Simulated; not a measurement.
# How the lattice of GaN takes up heat

GaN, cubic, space group F4̄3m (No. 216); a = 4.455 Å. The phonons behind the curve were computed with LDA by density-functional perturbation theory on 4 × 4 × 4 wavevectors, at the computed lattice constants.

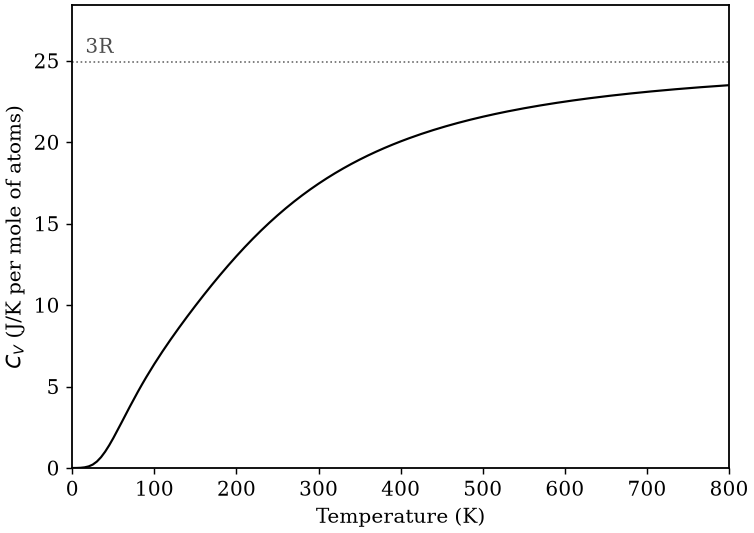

At 300 K the heat capacity is 17.5 J/K per mole of atoms, 70 % of the classical 3R = 24.9. It passes half of the classical value at 191 K. The highest phonon frequency is 731 cm⁻¹, which corresponds to 1052 K: far below that temperature the stiffest modes are hardly excited. All of this is harmonic, at constant volume.

The run (DFPT phonons, LDA, GaN, 2 atoms, k-mesh 12×12×12, cutoff 420 eV, q-mesh 4×4×4) took 1.9 min on 4 threads of Intel Xeon Platinum 8488C (Sapphire Rapids), shared host.
